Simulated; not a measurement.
# Magnetic orders of KMnAs

KMnAs, tetragonal, space group P4/nmm (No. 129), a = 4.372 Å and c = 7.975 Å. Several collinear patterns were run to self-consistency, and a Heisenberg model was made from the exchange couplings of one of them. Level: PBEsol.

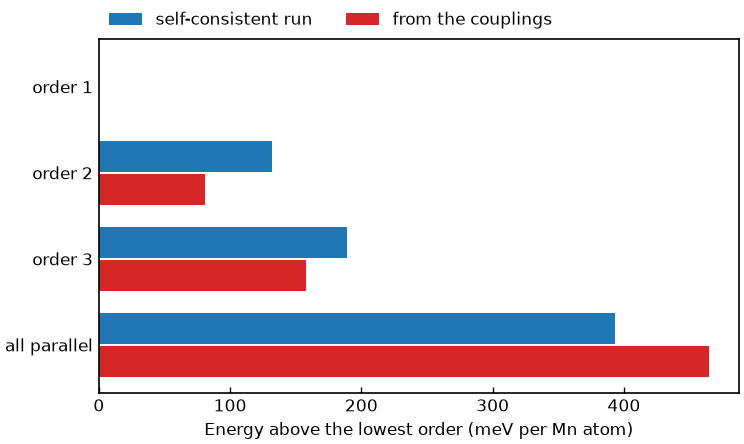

The table tells how many Mn neighbours at a given distance are antiparallel, for the strongest couplings that tell these orders apart (J in meV). Turning one neighbour from parallel to antiparallel adds 2J to the energy per atom.

| order | of 4 at 3.09 Å (J = −58.4) | of 4 at 4.37 Å (J = −19.0) | self-consistent (meV) | from couplings (meV) |
| --- | --- | --- | --- | --- |
| order 1 | 4 | 0 | 0.00 | 0.00 |
| order 2 | 2 | 4 | 132.0 | 80.6 |
| order 3 | 2 | 2 | 189.3 | 157.6 |
| all parallel | 0 | 0 | 393.6 | 464.4 |

Of the four collinear orders, order 1 is lowest, 132.0 meV under order 2. The parallel order costs the most, 393.6 meV. Other patterns weren't tried. The couplings, taken from small rotations in the lowest state, give these energies only roughly: they are off by up to 70.9 meV. Whether the real crystal orders in this way isn't compared here. The cell is a computed one from the Materials Project, not a measured one.

What the underlying runs cost (PBEsol, spin-polarised, KMnAs, cutoff 420 eV), all on 4 threads of Arm Neoverse V2, shared host:

| run | atoms | k-mesh | runs | wall time |
| --- | --- | --- | --- | --- |
| SCF | 6 | 8×8×4 | 2 | 13 to 16 s each |
| SCF | 12 | 4×8×4 | 1 | 24 s |
| SCF | 12 | 8×4×4 | 1 | 23 s |
| SCF, exchange couplings and bands, from a saved state | 6 | 8×8×4 | 1 | 13 min |

Each time is that of one step. Some steps read the files of earlier runs, which need not all be listed here.
